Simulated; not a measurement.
Single-point calculation of CH₈AlNSi

System: CH₈AlNSi.
Method: RKS PBE0-D4/def2-TZVPP.

The geometry is a transition state. The reaction was set up to form Si2–H4 and to break Al1–Si2 and N3–H4 (atoms counted from 1 in the order of the input); sticks are drawn by distance alone. The geometry comes from this level: PBE0-D4/def2-TZVP.

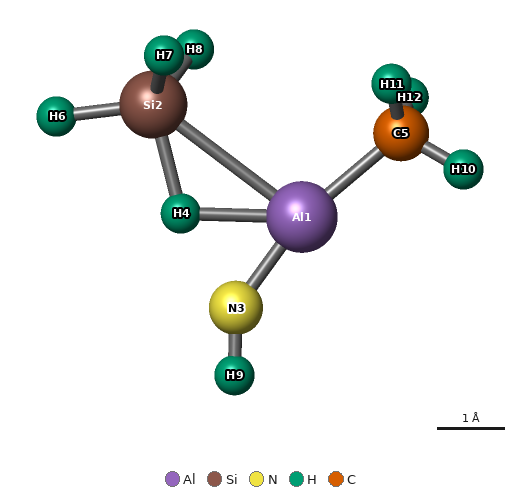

Figure 1. The input geometry (ball-and-stick view, seen on its broad side; atoms are numbered from 1 in the order of the input). Sticks mark near contacts.

## Input file
```yaml
crystal:
  periodic: [false, false, false]
  atoms:
    - {symbol: Al, position_ang: [-0.863236, 0.298142, -0.422304]}
    - {symbol: Si, position_ang: [1.287044, -1.335610, 0.251260]}
    - {symbol: N, position_ang: [-1.532647, -0.916459, -1.363660]}
    - {symbol: H, position_ang: [-0.115683, -1.330346, -0.667985]}
    - {symbol: C, position_ang: [-0.464621, 1.947044, 0.522274]}
    - {symbol: H, position_ang: [1.598726, -2.780975, 0.113706]}
    - {symbol: H, position_ang: [2.411988, -0.532691, -0.301276]}
    - {symbol: H, position_ang: [1.152045, -1.011218, 1.700029]}
    - {symbol: H, position_ang: [-2.305116, -1.172691, -1.956871]}
    - {symbol: H, position_ang: [-1.163823, 2.729940, 0.214402]}
    - {symbol: H, position_ang: [0.550189, 2.292380, 0.307338]}
    - {symbol: H, position_ang: [-0.554965, 1.812484, 1.602988]}
basis:
  gaussian: {orbitals: def2-TZVPP}
hamiltonian: {xc: pbe0, dispersion: d4}
output: {orbitals: {seedname: orbitals}}
```

Run on 4 threads of Intel Xeon @ 2.50GHz, 180 GiB of memory available, shared host.

Launch command:
```bash
dft run in.yaml --threads 4 --pin off --events-out ev --progress --plain --max-ram 9574MiB
```

## Log
```
Functional definition: PBE0
  name "PBE0"
  cite "Adamo & Barone, J. Chem. Phys. 110, 6158 (1999) doi:10.1063/1.478522"
  cite "Perdew, Burke & Ernzerhof, Phys. Rev. Lett. 77, 3865 (1996) doi:10.1103/PhysRevLett.77.3865"
  parent pbe
  parameter a = 0.25
  parameter kappa = 0.804
  parameter beta = 0.06672455060314922
  exchange = (1 - a)*pbe_x(kappa = kappa, mu = beta*pi^2/3) + a*exact_x
  correlation = pbe_c(beta = beta)
1398 factors; their error is unknown
mean field evaluation 1: about -17105.3048 eV, gradient 8.8e1 eV
mean field evaluation 2: about -17029.8878 eV, gradient 1.5e2 eV
mean field evaluation 4: about -17121.2729 eV, gradient 1.5e1 eV
mean field evaluation 8: about -17121.8285 eV, gradient 2.3e-1 eV
mean field evaluation 16: about -17121.8535 eV, gradient 1.4e-4 eV
mean field -17121.85349127 eV, -629.2165101952 hartree, gradient 3.7e-5 eV, S^2 0.000000; 0 other end points of the search recorded, 0 dependent functions left out
reference -17121.85352875 eV, -629.2165115724 hartree; 24, 24 occupied and 234, 234 virtual orbitals, 1398 factors
Total energy: -17122.04568752 eV, -629.2235732771 hartree
```

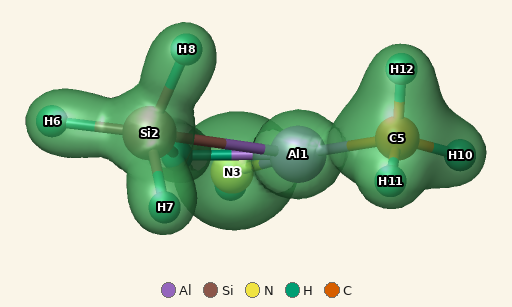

Figure 2. Isosurface of the total electron density at 0.5 e/Å³ (green), seen from the side. At this value the surface is in one piece. It is pinched off along the Al–Si (2.78 Å) contacts. On the grid the lowest density along these lines, outside the cores, is 0.86 e/Å³ (Al–N, 1.68 Å), 0.62 e/Å³ (C–Al, 1.94 Å), 0.23 e/Å³ (Al–Si, 2.78 Å) and 2.3 e/Å³ (N–H, 1.01 Å).

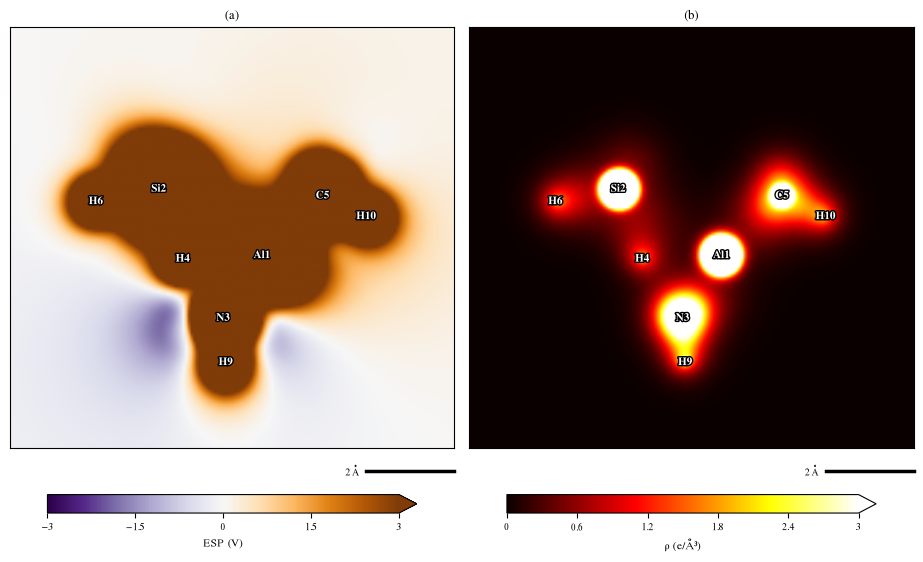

Figure 3. (a) electrostatic potential; (b) total electron density on the plane of atoms N3, Al1 and C5. C–Al (1.94 Å): ρ is about 0.72 e/Å³ halfway. N–H (1.01 Å): ρ is about 2.9 e/Å³ halfway, with its minimum of 2.3 e/Å³ about 0.8 Å from N. C–H (1.09 Å): ρ is about 1.9 e/Å³ halfway.

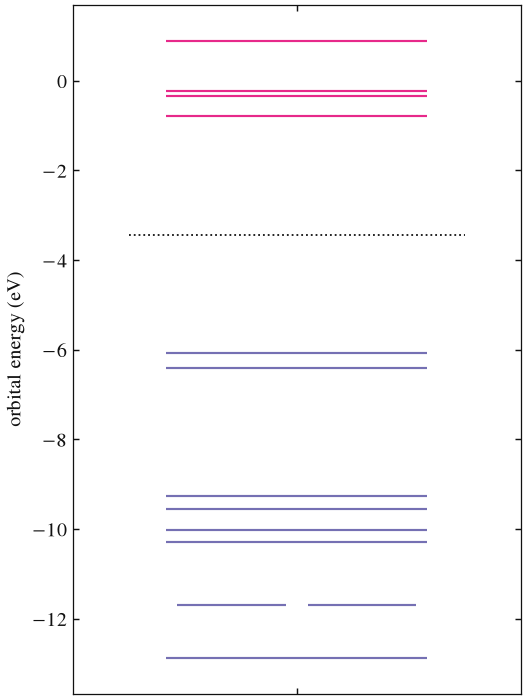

Figure 4. Orbital energies near the frontier; the dotted line parts filled from empty levels, and levels within 0.02 eV of each other stand side by side. Highest filled −6.09 eV, lowest empty −0.79 eV, 5.30 eV apart.

## Results in brief

| quantity | value |
| --- | --- |
| outcome | converged |
| total energy | −17122.0457 eV |
| mean-field energy | −17121.8535 eV |
| dispersion energy | −0.1922 eV |
| SCF solution under orbital rotations | stable |
| HOMO | −6.09 eV |
| LUMO | −0.79 eV |
| wall time | 5.5 s (CPU time 18 s) |
| peak memory | 0.62 GiB |
